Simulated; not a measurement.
# Bands by layer and vacuum level of trilayer GeS

How far below the vacuum do the levels of trilayer GeS lie, and where along the normal do they sit?

Program: an electronic-structure code. Level of theory: DFT, PBEsol, plane-wave PAW, default files, scalar-relativistic. Results are calculated unless marked as measured.

**1. The starting structure**

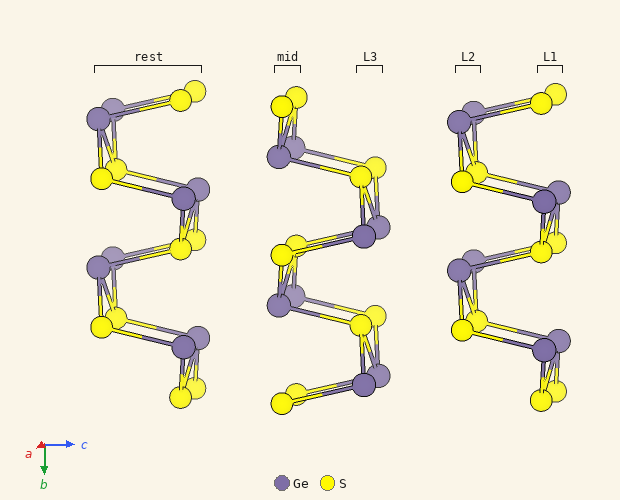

Start, viewed from the side, with the c axis across the page; germanium purple, sulfur yellow. 2×2×1 cells are drawn. Some periodic images of atoms are drawn too.

The cell holds 12 atoms: 6 Ge and 6 S. Its edges and angles: a = 3.646 Å, b = 4.299 Å, c = 28.162 Å, α = 90.0°, β = 90.0°, γ = 90.0°. It derives from GeS. How the cell was made: sheets cut from a layered crystal; 3 sheets; fields of 0 to 0.4 V/Å follow. Regions: L1, 2 atoms (1 S and 1 Ge); L2, 2 atoms (1 Ge and 1 S); L3, 2 atoms (1 S and 1 Ge); mid, 2 atoms (1 S and 1 Ge); rest, 4 atoms (2 Ge and 2 S). Vacuum lies along c.

**2. Relaxation**

Levels and vacuum steps follow bond lengths, so the atoms are relaxed first. A dispersion term is on, which sets the spacing of the sheets.

input.yaml

```yaml
crystal:
  lattice:
    - [3.646, 0.0, 0.0]
    - [0.0, 4.299, 0.0]
    - [0.0, 0.0, 28.1620398]
  atoms:
    - { symbol: Ge, position: [0.75, 0.6277, 0.733684064] }
    - { symbol: S, position: [0.25, 0.9977, 0.723114503] }
    - { symbol: S, position: [0.75, 0.4977, 0.649053141] }
    - { symbol: Ge, position: [0.25, 0.1277, 0.63848358] }
    - { symbol: Ge, position: [0.75, 0.8723, 0.547600242] }
    - { symbol: S, position: [0.25, 0.5023, 0.537030681] }
    - { symbol: S, position: [0.75, 0.0023, 0.462969319] }
    - { symbol: Ge, position: [0.25, 0.3723, 0.452399758] }
    - { symbol: Ge, position: [0.75, 0.6277, 0.36151642] }
    - { symbol: S, position: [0.25, 0.9977, 0.350946859] }
    - { symbol: S, position: [0.75, 0.4977, 0.276885497] }
    - { symbol: Ge, position: [0.25, 0.1277, 0.266315936] }
kpoints:
  mp_grid: { grid: [6, 6, 1] }
scf:
  occupations: { method: fermi_dirac, width: 0.02 }
  n_extra_bands: 11
hamiltonian:
  xc: pbesol
  pseudopotentials: { kind: paw }
  dispersion: d3bj
output:
  forces: true
  write_potential: true
  volumetric_format: []
relax:
  f_tol: 0.03
  max_steps: 45
```

Launch:

```sh
dft run input.yaml --threads 4 --pin off --max-ram 11264MiB --backend cpu --events-out ev --progress --plain --runs-dir out
```

Numbers of over 12 decimals in the logs are rounded to 6 here.

Output:

```text
scf.n_extra_bands = 11 over 60 filled bands (N_el = 120.0): the run solves 71 bands
Engine: dft, x86_64-unknown-linux-gnu
Pseudopotentials: kind: paw
Pseudopotential: Ge, paw, valence charge 14, recommended cutoff 420 eV (normal), Ge.paw
Pseudopotential: S, paw, valence charge 6, recommended cutoff 420 eV (normal), S.paw
Functional definition: PBEsol
  exchange = pbesol_x
  correlation = pbesol_c
Crystal: 12 atoms, lattice volume = 441.416 Å³
Basis set: ecut = 420 eV, 8617 PW (Γ), exchange–correlation on 50×60×384 points (8 copies of the dense FFT grid, shifted against one another)
Bands: 71, of which v1, the nominal top of the filled ones, is band 60 counted from 1 (59 counted from 0)
Symmetry: 4 space group operations
Space group: Pmn21 (ITA 31), of the structure as read, at distance tolerance 7.6e-5 Å
k-points: 16 of 36 (time reversal used)
Non-local potential: Ge, projectors of the file, l = 0: 2, l = 1: 2, l = 2: 3, l = 3: 1
Non-local potential: S, projectors of the file, l = 0: 2, l = 1: 2, l = 2: 2
PAW form: soft (Blöchl's): semilocal exchange-correlation on the pseudo side does not see the compensation charge
PAW frozen core: Ge, regenerated for the run's functional, and the local potential with it (the file was generated under x = pbe(κ = 0.804, μ = 0.219515), c = pbe(β = 0.066725))
PAW frozen core: S, regenerated for the run's functional, and the local potential with it (the file was generated under x = pbe(κ = 0.804, μ = 0.219515), c = pbe(β = 0.066725))
PAW one-centre angular grid: Ge, 590 points (default); XC on 64 Gauss nodes
PAW one-centre angular grid: S, 110 points (default); XC on 64 Gauss nodes
Initial density: superposition of atomic densities (neutral atoms: chi_scale 0, normalization atom), corrected by the library's trained network
Initial wavefunctions: pseudopotential atomic-orbital guess
Functional: x = pbesol(κ = 0.804, μ = 0.123457), c = pbesol(β = 0.046)
SCF iter   1: F=—  HF=-30836.515373 eV  |F-HF|=—  |Δ(HF+E_count)|=         —  Δρ=3.93e-3  dr2=1.48e-1  ethr=1.77e-3  ⟨swp⟩=6.9  Hψ=4362  notcnv=0  defer=2
preconditioner: auto → Resta (q_TF=auto, 2.196 Å⁻¹)  ε∞=2.2  [insulator: Δε(μ)=1.115 eV  Ē_g=17.970 eV  σ=0.020 eV  W_gap=1.00  n_scr=74 (ndim 8)  ℏωp=19.4 eV  f_vac=0.420  D(μ)=0.00/eV (n_scr^D=0)  ε∞_Penn≈2.2  vacuum switching on, ρ_ref=2.3e-2 e/Å³]
SCF iter   2: F=—  HF=-30836.485419 eV  |F-HF|=—  |Δ(HF+E_count)|=   3.00e-2  Δρ=1.31e-3  dr2=5.90e-2  ethr=1.24e-4  ⟨swp⟩=3.0  Hψ=1849  notcnv=0  defer=77
SCF iter   3: F=—  HF=-30836.482986 eV  |F-HF|=—  |Δ(HF+E_count)|=   2.43e-3  Δρ=9.01e-4  dr2=3.12e-2  ethr=4.92e-5  ⟨swp⟩=3.1  Hψ=1470  notcnv=0  defer=77
SCF iter   4: F=—  HF=-30836.480455 eV  |F-HF|=—  |Δ(HF+E_count)|=   2.53e-3  Δρ=4.94e-4  dr2=4.37e-3  ethr=2.60e-5  ⟨swp⟩=2.0  Hψ=1255  notcnv=0  defer=77
SCF iter   5: F=—  HF=-30836.480400 eV  |F-HF|=—  |Δ(HF+E_count)|=   5.51e-5  Δρ=1.60e-4  dr2=2.80e-4  ethr=3.64e-6  ⟨swp⟩=1.8  Hψ=1261  notcnv=0  defer=77
SCF iter   6: F=-30836.480398 eV  HF=-30836.480396 eV  |F-HF|=2.18e-6  |Δ(HF+E_count)|=   4.26e-6  Δρ=3.31e-5  dr2=4.47e-6  ethr=1.87e-8  ⟨swp⟩=10.1  Hψ=9559  notcnv=0
WARN: dispersion: an atom stands within reach of a switch of its C6 between two reference coordination numbers of its element: through that C6 alone, e_disp changes by 0.025 eV or more while the distances to its neighbours run over a stretch of 0.05 Å that contains this geometry (sites counted from 0 in the run's list of atoms or, in a supercell that it derives, in that cell's: here a list of 12) — site 3 (Ge): coordination number 3.471 (about 3.26 to 3.68 with every neighbour 0.05 Å farther or nearer), switch near 3.408 between the references 3.897 (weight 0.62) and 2.919 (weight 0.38), e_disp changing by some 0.03 eV; [rest of the remark cut]
SCF 1 converged in 6 iterations: F = -30836.480398 eV  dr2 = 4.47e-6
  greatest PAW one-centre occupation: 0.998 electrons in one spin orbital (limit 2), on the Ge atom at site 7 (counted from 0), in its partial waves of l = 2
relax step   1: F+E_penalty+E_count = -30836.48039824 eV  Δ(F+E_penalty+E_count) = +0.000e0 eV  max|allowed force component| = 3.062e-1 eV/Å  Δτ_max = 0.0000 Å  (6 SCF iters, dr2 threshold 2.25e-5 eV, accepted)
Initial density: handed on by an earlier stage of this run
Initial wavefunctions: those handed on with the density
iter 1 solved again at ethr=1.06e-4 eV; its pass at ethr=3.10e-3 eV (dr2=1.28e-1 eV) is discarded
SCF iter   1: F=—  HF=-30836.531888 eV  |F-HF|=—  |Δ(HF+E_count)|=         —  Δρ=6.88e-3  dr2=1.29e-1  ethr=1.06e-4  ⟨swp⟩=2.0  Hψ=4232  notcnv=0  defer=86
preconditioner: auto → Resta (q_TF=auto, 2.196 Å⁻¹)  ε∞=2.1  [insulator: Δε(μ)=1.327 eV  Ē_g=18.057 eV  σ=0.020 eV  W_gap=1.00  n_scr=74 (ndim 8)  ℏωp=19.4 eV  f_vac=0.433  D(μ)=0.00/eV (n_scr^D=0)  ε∞_Penn≈2.1  vacuum switching on, ρ_ref=2.4e-2 e/Å³]
SCF iter   2: F=—  HF=-30836.516395 eV  |F-HF|=—  |Δ(HF+E_count)|=   1.55e-2  Δρ=3.53e-3  dr2=4.20e-2  ethr=1.06e-4  ⟨swp⟩=2.1  Hψ=1339  notcnv=0  defer=86
SCF iter   3: F=—  HF=-30836.523583 eV  |F-HF|=—  |Δ(HF+E_count)|=   7.19e-3  Δρ=1.85e-3  dr2=1.16e-1  ethr=3.50e-5  ⟨swp⟩=3.6  Hψ=1551  notcnv=0  defer=86  recentre
SCF iter   4: F=—  HF=-30836.512642 eV  |F-HF|=—  |Δ(HF+E_count)|=   1.09e-2  Δρ=2.97e-4  dr2=7.41e-4  ethr=3.50e-5  ⟨swp⟩=2.9  Hψ=1516  notcnv=0  defer=86
SCF iter   5: F=—  HF=-30836.512580 eV  |F-HF|=—  |Δ(HF+E_count)|=   6.24e-5  Δρ=1.11e-4  dr2=6.07e-5  ethr=6.18e-7  ⟨swp⟩=2.0  Hψ=1779  notcnv=0  defer=86
SCF iter   6: F=—  HF=-30836.512588 eV  |F-HF|=—  |Δ(HF+E_count)|=   8.52e-6  Δρ=3.67e-5  dr2=8.33e-6  ethr=5.06e-8  ⟨swp⟩=2.0  Hψ=1412  notcnv=0  defer=86
SCF iter   7: F=-30836.512589 eV  HF=-30836.512590 eV  |F-HF|=2.57e-7  |Δ(HF+E_count)|=   1.50e-6  Δρ=1.18e-5  dr2=1.10e-6  ethr=4.88e-9  ⟨swp⟩=10.6  Hψ=9831  notcnv=0
WARN: dispersion: an atom stands within reach of a switch of its C6 between two reference coordination numbers of its element: through that C6 alone, e_disp changes by 0.025 eV or more while the distances to its neighbours run over a stretch of 0.05 Å that contains this geometry (sites counted from 0 in the run's list of atoms or, in a supercell that it derives, in that cell's: here a list of 12) — site 3 (Ge): coordination number 3.646 (about 3.41 to 3.89 with every neighbour 0.05 Å farther or nearer), switch near 3.408 between the references 3.897 (weight 0.87) and 2.919 (weight 0.13), e_disp changing by some 0.03 eV; [rest of the remark cut]
SCF 2 converged in 7 iterations: F = -30836.512589 eV  dr2 = 1.10e-6
  greatest PAW one-centre occupation: 0.999 electrons in one spin orbital (limit 2), on the Ge atom at site 4 (counted from 0), in its partial waves of l = 2
relax step   2: F+E_penalty+E_count = -30836.51258946 eV  Δ(F+E_penalty+E_count) = -3.219e-2 eV  max|allowed force component| = 1.036e-1 eV/Å  Δτ_max = 0.1943 Å  (7 SCF iters, dr2 threshold 5.86e-6 eV, accepted)
SCF iter   1: F=—  HF=-30836.527848 eV  |F-HF|=—  |Δ(HF+E_count)|=         —  Δρ=4.74e-3  dr2=5.94e-2  ethr=5.17e-4  ⟨swp⟩=5.0  Hψ=3227  notcnv=0  defer=79
preconditioner: auto → Resta (q_TF=auto, 2.196 Å⁻¹)  ε∞=2.2  [insulator: Δε(μ)=1.256 eV  Ē_g=18.031 eV  σ=0.020 eV  W_gap=1.00  n_scr=74 (ndim 8)  ℏωp=19.4 eV  f_vac=0.439  D(μ)=0.00/eV (n_scr^D=0)  ε∞_Penn≈2.2  vacuum switching on, ρ_ref=2.4e-2 e/Å³]
SCF iter   2: F=—  HF=-30836.518656 eV  |F-HF|=—  |Δ(HF+E_count)|=   9.19e-3  Δρ=2.46e-3  dr2=1.64e-2  ethr=4.95e-5  ⟨swp⟩=2.0  Hψ=1432  notcnv=0  defer=79
SCF iter   3: F=—  HF=-30836.523577 eV  |F-HF|=—  |Δ(HF+E_count)|=   4.92e-3  Δρ=1.09e-3  dr2=6.75e-2  ethr=1.37e-5  ⟨swp⟩=3.4  Hψ=1674  notcnv=0  defer=79  recentre
SCF iter   4: F=—  HF=-30836.517092 eV  |F-HF|=—  |Δ(HF+E_count)|=   6.49e-3  Δρ=2.42e-4  dr2=6.92e-4  ethr=1.37e-5  ⟨swp⟩=3.0  Hψ=1494  notcnv=0  defer=79
SCF iter   5: F=—  HF=-30836.517037 eV  |F-HF|=—  |Δ(HF+E_count)|=   5.45e-5  Δρ=8.26e-5  dr2=2.62e-5  ethr=5.77e-7  ⟨swp⟩=1.8  Hψ=1422  notcnv=0  defer=79
SCF iter   6: F=—  HF=-30836.517080 eV  |F-HF|=—  |Δ(HF+E_count)|=   4.30e-5  Δρ=2.25e-5  dr2=2.14e-6  ethr=2.18e-8  ⟨swp⟩=2.1  Hψ=1618  notcnv=0  defer=79
SCF iter   7: F=—  HF=-30836.517081 eV  |F-HF|=—  |Δ(HF+E_count)|=   7.45e-7  Δρ=7.86e-6  dr2=7.41e-7  ethr=1.78e-9  ⟨swp⟩=2.4  Hψ=1847  notcnv=0  defer=79
SCF iter   8: F=-30836.517081 eV  HF=-30836.517081 eV  |F-HF|=7.53e-10  |Δ(HF+E_count)|=  7.28e-11  Δρ=2.41e-6  dr2=3.49e-8  ethr=8.33e-11  ⟨swp⟩=7.9  Hψ=8254  notcnv=0
SCF 3 converged in 8 iterations: F = -30836.517081 eV  dr2 = 3.49e-8
relax step   3: F+E_penalty+E_count = -30836.51708123 eV  Δ(F+E_penalty+E_count) = -4.492e-3 eV  max|allowed force component| = 1.199e-1 eV/Å  Δτ_max = 0.1083 Å  (8 SCF iters, accepted)
[...]
relax step   4: F+E_penalty+E_count = -30836.52340863 eV  Δ(F+E_penalty+E_count) = -6.327e-3 eV  max|allowed force component| = 4.164e-2 eV/Å  Δτ_max = 0.0386 Å  (6 SCF iters, dr2 threshold 1.65e-6 eV, accepted)
SCF iter   1: F=—  HF=-30836.524645 eV  |F-HF|=—  |Δ(HF+E_count)|=         —  Δρ=5.95e-4  dr2=1.72e-3  ethr=8.11e-6  ⟨swp⟩=4.0  Hψ=2746  notcnv=0  defer=83
preconditioner: auto → Resta (q_TF=auto, 2.196 Å⁻¹)  ε∞=2.2  [insulator: Δε(μ)=1.305 eV  Ē_g=18.045 eV  σ=0.020 eV  W_gap=1.00  n_scr=74 (ndim 8)  ℏωp=19.4 eV  f_vac=0.438  D(μ)=0.00/eV (n_scr^D=0)  ε∞_Penn≈2.2  vacuum switching on, ρ_ref=2.4e-2 e/Å³]
SCF iter   2: F=—  HF=-30836.524589 eV  |F-HF|=—  |Δ(HF+E_count)|=   5.68e-5  Δρ=2.98e-4  dr2=1.86e-3  ethr=1.43e-6  ⟨swp⟩=2.0  Hψ=1466  notcnv=0  defer=83
SCF iter   3: F=—  HF=-30836.524463 eV  |F-HF|=—  |Δ(HF+E_count)|=   1.25e-4  Δρ=2.52e-4  dr2=6.58e-4  ethr=1.43e-6  ⟨swp⟩=2.0  Hψ=1275  notcnv=0  defer=83
SCF iter   4: F=—  HF=-30836.524409 eV  |F-HF|=—  |Δ(HF+E_count)|=   5.47e-5  Δρ=1.11e-4  dr2=1.12e-4  ethr=5.48e-7  ⟨swp⟩=1.9  Hψ=1126  notcnv=0  defer=83
SCF iter   5: F=—  HF=-30836.524398 eV  |F-HF|=—  |Δ(HF+E_count)|=   1.07e-5  Δρ=2.76e-5  dr2=6.36e-6  ethr=9.35e-8  ⟨swp⟩=2.0  Hψ=1231  notcnv=0  defer=83
SCF iter   6: F=—  HF=-30836.524544 eV  |F-HF|=—  |Δ(HF+E_count)|=   1.46e-4  Δρ=4.52e-6  dr2=1.92e-7  ethr=5.30e-9  ⟨swp⟩=2.0  Hψ=1443  notcnv=0  defer=83
SCF iter   7: F=-30836.524544 eV  HF=-30836.524544 eV  |F-HF|=6.00e-9  |Δ(HF+E_count)|=   1.42e-8  Δρ=1.23e-6  dr2=6.07e-9  ethr=8.33e-11  ⟨swp⟩=9.1  Hψ=7894  notcnv=0
SCF 5 converged in 7 iterations: F = -30836.524544 eV  dr2 = 6.07e-9
  greatest PAW one-centre occupation: 0.999 electrons in one spin orbital (limit 2), on the Ge atom at site 7 (counted from 0), in its partial waves of l = 2
relax step   5: F+E_penalty+E_count = -30836.52454385 eV  Δ(F+E_penalty+E_count) = -1.135e-3 eV  max|allowed force component| = 1.159e-2 eV/Å  Δτ_max = 0.0152 Å  (7 SCF iters, accepted)
NSCF: frozen V_eff on 16 k-points
the band table was solved once a step of the walk had ended and its energy, with any forces and stress, was formed, with the checks that follow a solve (5553 applications of the Hamiltonian). They found nothing against the state; the energy, forces and stress were not computed again (output.eigenvalues in the input reference)
SCF converged after 7 iterations
Free energy (F): -30836.524544 eV
Harris-Foulkes:  -30836.524544 eV  (|F-HF|=6.00e-9)
Internal energy: -30836.524544 eV  (E = F + TS)
E sigma→0 (E₀):  -30836.524544 eV
Fermi energy:    2.591296 eV
--- Per-component energies (eV) ---
  E_band       = -1565.787789
  E_kinetic    = 1297.199832
  E_local      = -102138.083320  (includes V_loc(G=0)·N_el)
  E_nonlocal   = 2669.538812
  E_hartree    = 49686.184351
  E_xc         = -1024.575632
  E_vxc        = -908.839051  (∫ρ·V_xc dr)
  E_paw        = -15351.945816  (= ΣΔE_a)
  E_vpaw       = -1857.968900  (= ΣTr[D̂ρ^β])
  E_aug_tail   = 0.001794  (compensation charges beyond the density's cutoff)
  E_ewald      = 34022.142998
  E_disp       = -2.866877  (pairwise vdW)
  E_core_change = 5.879313  (= ΣΔE_core)
  E_smearing   = -0.000000  (= −TS)
  E_closure    = -0.000000  (closes the sum)
  Σ components = -30836.524544   (vs F -30836.524544, Δ=0.00e0)
--- Forces (eV/Å), atoms counted from 1 ---
  atom   1  Ge    -0.00000000     0.00707974    -0.01042707
  atom   2  S      0.00000000    -0.00387200     0.00525638
  atom   3  S      0.00000000     0.00048397     0.01158713
  atom   4  Ge    -0.00000000    -0.00319774    -0.01103819
  atom   5  Ge     0.00000000     0.00100653    -0.00284437
  atom   6  S     -0.00000000    -0.00149662    -0.00542282
  atom   7  S     -0.00000000    -0.00149662     0.00542282
  atom   8  Ge     0.00000000     0.00100653     0.00284437
  atom   9  Ge    -0.00000000    -0.00319774     0.01103819
  atom  10  S      0.00000000     0.00048397    -0.01158713
  atom  11  S      0.00000000    -0.00387200    -0.00525638
  atom  12  Ge    -0.00000000     0.00707974     0.01042707
  max |Σ_I F_I| component: 7.77e-6 eV/Å
--- Band table (eV; the first three rows and the last of 16) ---
  k-point 0: bands = [... 56 lower, 0.7310, 1.1907, 1.6587, 1.9293, 3.4537, 4.2727, 4.4578, 4.4890, ... 7 higher]
  k-point 1: bands = [... 56 lower, 0.9248, 1.1472, 1.4890, 1.7941, 3.5633, 4.2809, 4.5393, 4.6440, ... 7 higher]
  k-point 2: bands = [... 56 lower, 1.4156, 1.5770, 1.7748, 1.9353, 3.5559, 3.8713, 4.0498, 4.1704, ... 7 higher]
  k-point 15: bands = [... 56 lower, 0.6004, 0.6004, 0.7311, 0.7311, 5.0545, 5.0545, 5.1434, 5.1434, ... 7 higher]
--- Relaxed structure (5 steps of the walk, 5 accepted, 0 SCFs on fresh bases) ---
  F+E_penalty+E_count = -30836.52454385 eV   max|allowed force component| = 1.159e-2 eV/Å
  atoms:
    - { symbol: Ge, position: [0.750000, 0.621830, 0.723958] }
    - { symbol: S, position: [0.250000, 0.998705, 0.715576] }
    - { symbol: S, position: [0.750000, 0.501675, 0.640813] }
    - { symbol: Ge, position: [0.250000, 0.126308, 0.631580] }
    - { symbol: Ge, position: [0.750000, 0.872953, 0.547607] }
    - { symbol: S, position: [0.250000, 0.503929, 0.536630] }
    - { symbol: S, position: [0.750000, 0.00392862, 0.463370] }
    - { symbol: Ge, position: [0.250000, 0.372953, 0.452393] }
    - { symbol: Ge, position: [0.750000, 0.626308, 0.368420] }
    - { symbol: S, position: [0.250000, 1.001675, 0.359187] }
    - { symbol: S, position: [0.750000, 0.498705, 0.284424] }
    - { symbol: Ge, position: [0.250000, 0.121830, 0.276042] }
```

Wall time 1.8 min (4 threads of Intel Xeon at 2.50GHz (Skylake/Cascade Lake), shared host); peak memory 1.1 GiB.

The steps of the relaxation:

```csv
step,energy less that of the first step (eV),largest force component (eV/Å)
1,0.0000,0.3062
2,-0.0322,0.1036
3,-0.0367,0.1199
4,-0.0430,0.0416
5,-0.0441,0.0116
```

The run keeps the 4 symmetry operations that it works with, so distortions that break them were not tested.

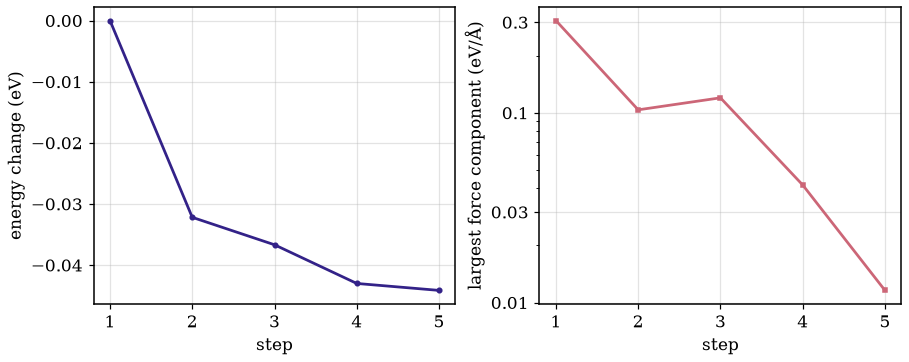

Energy and largest force along the relaxation.

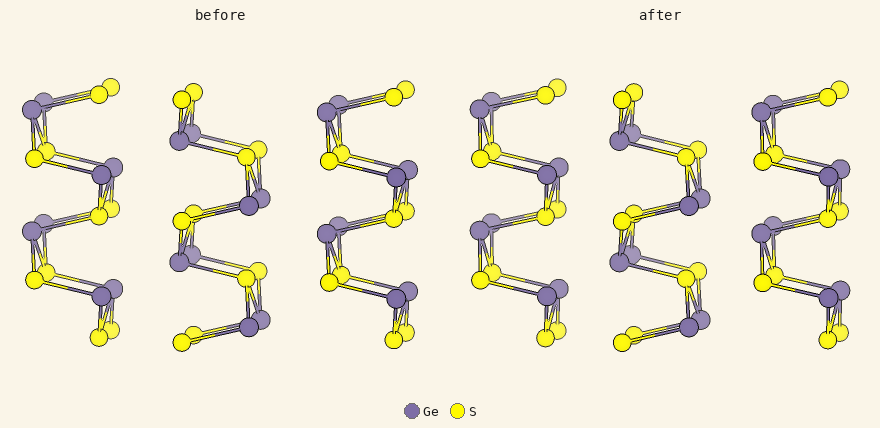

The structure before and after the relaxation, drawn at the same scale.

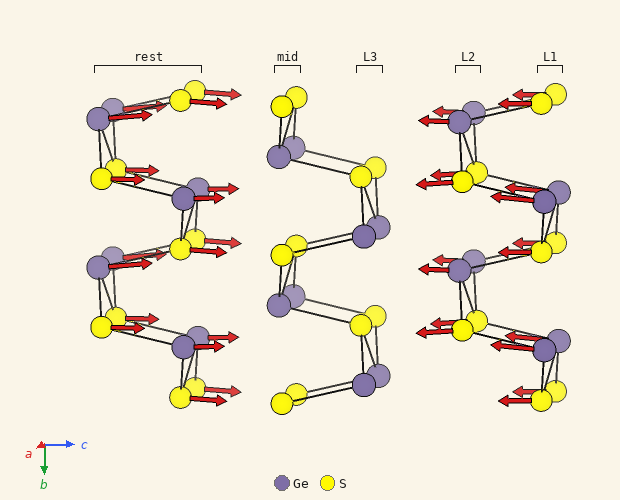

Displacements in the relaxation, exaggerated; the longest in the cell stands for 0.28 Å. 2×2×1 cells are drawn. Some periodic images of atoms are drawn too.

The atoms that moved most (Å):

```csv
atom,dx,dy,dz,length
Ge12,0.000,-0.025,0.274,0.275
Ge1,0.000,-0.025,-0.274,0.275
S3,0.000,0.017,-0.232,0.233
S10,0.000,0.017,0.232,0.233
S11,0.000,0.004,0.212,0.212
S2,0.000,0.004,-0.212,0.212
Ge4,0.000,-0.006,-0.194,0.195
Ge9,0.000,-0.006,0.194,0.195
```

A gap read on the k-mesh alone can miss the band edges.

Numbers from this step:

```yaml
free_energy: -30836.5245 eV
fermi_energy: 2.591 eV
symmetry_operations: 4
gap_on_the_k_mesh: 1.305 eV
ionisation_potential_upper_face: 4.966 eV
upper_vacuum_level_less_the_lowest_empty_level_kohn_sham_affinity: 3.661 eV
ionisation_potential_lower_face: 4.966 eV
```

The relaxation ends 3.7 meV an atom lower, with a largest force component of 0.012 eV/Å.

(Continued in part 2 of 4.)

[Logs are printed without paths, hosts, clocks, repeated set-up lines and the standing remarks that a program may print on its own settings, such as how far it seeks lower states.]

[Hosts, paths, dates, database ids (printed as entryN), source tags and the programs' standing remarks are cut or masked in the printed files.]

[Maps of the electrostatic potential energy from the program leave out the sawtooth potential of an applied field or a dipole correction, so their vacuum need not be flat; work functions include it.]
